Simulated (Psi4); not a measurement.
**C6H6 (fulvene): PBE/def2-SVP**

What is the vertical singlet–triplet gap of C6H6 (fulvene) at PBE/def2-SVP? 

The results are computed with Psi4 1.11.

**Experimental background.**

From NIST CCCBDB, for the gas: dipole moment 0.42 D.

How close the calculation comes is told below.

## (1) The molecule

C6H6 has 12 atoms, charge 0, and is taken as a singlet. SMILES: `C=C1C=CC=C1`. Geometry: relaxed at PBE0-D4/def2-TZVP.

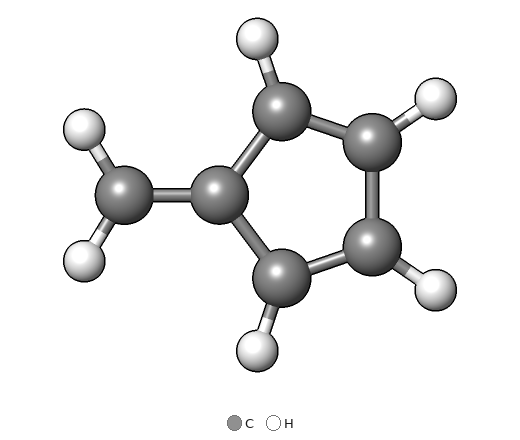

Viewed from a chosen angle; carbon grey, hydrogen white.

## (2) The energy at PBE/def2-SVP

Input file calc.in:

```
memory 1600 mb

molecule m {
  C     -0.818100    -1.597600     0.906600
  C     -0.269900    -0.537800     0.305500
  C      0.652900     0.430400     0.902600
  C      0.964800     1.337500    -0.041700
  C      0.261500     0.997400    -1.282700
  C     -0.471600    -0.113400    -1.081700
  H     -1.493400    -2.259800     0.376500
  H     -0.605400    -1.830200     1.944100
  H      1.002400     0.394600     1.924400
  H      1.624900     2.186300     0.076600
  H      0.333200     1.561600    -2.202900
  H     -1.104400    -0.624200    -1.793300
  units angstrom
  symmetry c1
}

set {
  basis                def2-SVP
  puream               true
  e_convergence        1e-09
  d_convergence        1e-08
  scf_type             pk
  dft_radial_points    99
  dft_spherical_points 590
}

e, wfn = energy("pbe", return_wfn=True)
oeprop(wfn, "MAYER_INDICES", "WIBERG_LOWDIN_INDICES", "MULLIKEN_CHARGES")
print_variables()
```

Run with:

```console
$ psi4 -i calc.in -o calc.out -n 1
```

calc.out:

```text
[...]
  Running in c1 symmetry.
[...]
  Nuclear repulsion =  201.663546874712381
[...]
  Multiplicity = 1
[...]
  Nalpha       = 21
  Nbeta        = 21
[...]
    Number of basis functions: 114
[...]
   @RKS iter   1:  -231.17809943399189    2.10764e-01   8.06913e-03 DIIS/ADIIS
[...]
   @RKS iter  13:  -231.71469762891942   -1.56035e-11   3.21175e-09 DIIS
[...]
    Orbital Energies [Eh]
    ---------------------
    Doubly Occupied:
       1A     -9.914145     2A     -9.907289     3A     -9.892958
       4A     -9.892917     5A     -9.886291     6A     -9.886286
       7A     -0.785132     8A     -0.681673     9A     -0.631313
      10A     -0.563912    11A     -0.483324    12A     -0.472421
      13A     -0.449693    14A     -0.390963    15A     -0.351392
      16A     -0.347119    17A     -0.335819    18A     -0.322750
      19A     -0.302603    20A     -0.237319    21A     -0.193658
[...]
  @RKS Final Energy:  -231.71469762891942
   => Energetics <=
    Nuclear Repulsion Energy =            201.6635468747123809
    One-Electron Energy =                -710.2777834689181873
    Two-Electron Energy =                 311.3158837377420696
    DFT Exchange-Correlation Energy =     -34.4163447724556804
    Empirical Dispersion Energy =           0.0000000000000000
    VV10 Nonlocal Energy =                  0.0000000000000000
    Total Energy =                       -231.7146976289194242
[...]
 Multipole Moments:
 ------------------------------------------------------------------------------------
     Multipole            Electronic (a.u.)      Nuclear  (a.u.)        Total (a.u.)
 ------------------------------------------------------------------------------------
 L = 1.  Multiply by 2.5417464519 to convert [e a0] to [Debye]
 Dipole X            :          0.3833480           -0.4862972           -0.1029492
 Dipole Y            :          0.7419519           -0.9411144           -0.1991625
 Dipole Z            :         -0.4205383            0.5334308            0.1128925
 Magnitude           :                                                    0.2510158
[...]
  Mulliken Charges: (a.u.)
   Center  Symbol    Alpha    Beta     Spin     Total
       1     C     3.00666  3.00666  0.00000 -0.01332
       2     C     3.00643  3.00643  0.00000 -0.01285
       3     C     2.99197  2.99197  0.00000  0.01606
       4     C     2.99654  2.99654  0.00000  0.00692
       5     C     2.99654  2.99654  0.00000  0.00692
       6     C     2.99199  2.99199  0.00000  0.01602
       7     H     0.48608  0.48608  0.00000  0.02784
       8     H     0.48606  0.48606  0.00000  0.02787
       9     H     0.51156  0.51156  0.00000 -0.02311
      10     H     0.50732  0.50732  0.00000 -0.01465
      11     H     0.50732  0.50732  0.00000 -0.01464
[...]
```

Run time: 26 s. Hardware: 1 thread of Intel Xeon 6975P-C (Granite Rapids), shared host; peak memory 0.69 GiB.

## (3) The triplet, same level

Input file calc.in:

```
memory 1600 mb

molecule mol {
  0 3
  C     -0.818100    -1.597600     0.906600
  C     -0.269900    -0.537800     0.305500
  C      0.652900     0.430400     0.902600
  C      0.964800     1.337500    -0.041700
  C      0.261500     0.997400    -1.282700
  C     -0.471600    -0.113400    -1.081700
  H     -1.493400    -2.259800     0.376500
  H     -0.605400    -1.830200     1.944100
  H      1.002400     0.394600     1.924400
  H      1.624900     2.186300     0.076600
  H      0.333200     1.561600    -2.202900
  H     -1.104400    -0.624200    -1.793300
  units angstrom
  symmetry c1
  no_reorient
  no_com
}

set {
  reference uks
  puream true
  e_convergence 1e-09
  d_convergence 1e-08
  scf_type pk
  dft_radial_points 99
  dft_spherical_points 590
  maxiter 200
}

result = energy('pbe/def2-SVP')
print_variables()
```

Run with:

```console
$ psi4 -i calc.in -o calc.out -n 1
```

calc.out:

```text
[...]
  Running in c1 symmetry.
[...]
  Nuclear repulsion =  201.663546874712381
[...]
  Multiplicity = 3
[...]
  Nalpha       = 22
  Nbeta        = 20
[...]
    Number of basis functions: 114
[...]
   @UKS iter   1:  -231.09290044694990    2.95963e-01   8.05937e-03 DIIS/ADIIS
[...]
   @UKS iter  17:  -231.62812103739506   -1.39266e-12   4.51551e-09 DIIS
[...]
   @S^2 Observed:                2.011213865E+00
[...]
    Orbital Energies [Eh]
    ---------------------
    Alpha Occupied:
       1A     -9.917655     2A     -9.917648     3A     -9.907976
       4A     -9.907938     5A     -9.890166     6A     -9.867606
       7A     -0.805271     8A     -0.669727     9A     -0.665598
      10A     -0.562680    11A     -0.496277    12A     -0.494847
      13A     -0.441464    14A     -0.378206    15A     -0.373513
      16A     -0.361156    17A     -0.350262    18A     -0.331805
      19A     -0.300845    20A     -0.240872    21A     -0.236023
      22A     -0.112495
    Alpha Virtual:
      23A      0.006790    24A      0.050598    25A      0.052525
[...]
  @UKS Final Energy:  -231.62812103739506
   => Energetics <=
    Nuclear Repulsion Energy =            201.6635468747123809
    One-Electron Energy =                -710.0302488769327738
    Two-Electron Energy =                 311.1864333851477795
    DFT Exchange-Correlation Energy =     -34.4478524203224410
    Empirical Dispersion Energy =           0.0000000000000000
    VV10 Nonlocal Energy =                  0.0000000000000000
    Total Energy =                       -231.6281210373950614
[...]
 Multipole Moments:
 ------------------------------------------------------------------------------------
     Multipole            Electronic (a.u.)      Nuclear  (a.u.)        Total (a.u.)
 ------------------------------------------------------------------------------------
 L = 1.  Multiply by 2.5417464519 to convert [e a0] to [Debye]
 Dipole X            :         -2.9870302            3.1651023            0.1780721
 Dipole Y            :         -4.4321686            4.7759048            0.3437362
 Dipole Z            :          2.4939871           -2.6890803           -0.1950931
 Magnitude           :                                                    0.4335038
[...]
```

Run time: 46 s. Hardware: 1 thread of Intel Xeon 6975P-C (Granite Rapids), shared host; peak memory 0.7 GiB.

## (4) Summary of results

At PBE/def2-SVP:

| quantity | value |
| --- | --- |
| singlet: total energy | -231.71470 Eh |
| singlet: dipole moment | 0.64 D |
| singlet: HOMO energy | -5.27 eV |
| singlet: LUMO energy | -2.68 eV |
| singlet: HOMO–LUMO gap | 2.59 eV |
| triplet: total energy | -231.62812 Eh |
| triplet: dipole moment | 1.10 D |
| triplet: HOMO energy (highest over α and β) | -3.06 eV |
| triplet: ⟨S²⟩ | 2.011 |
| vertical energy of the triplet above the singlet | 2.356 eV |

What this shows: At this shape the triplet lies 2.36 eV (227 kJ/mol) above the singlet. At PBE/def2-SVP: The measured dipole moment is 0.42 D (NIST CCCBDB); the computed value is 0.22 D (52 %) too high.
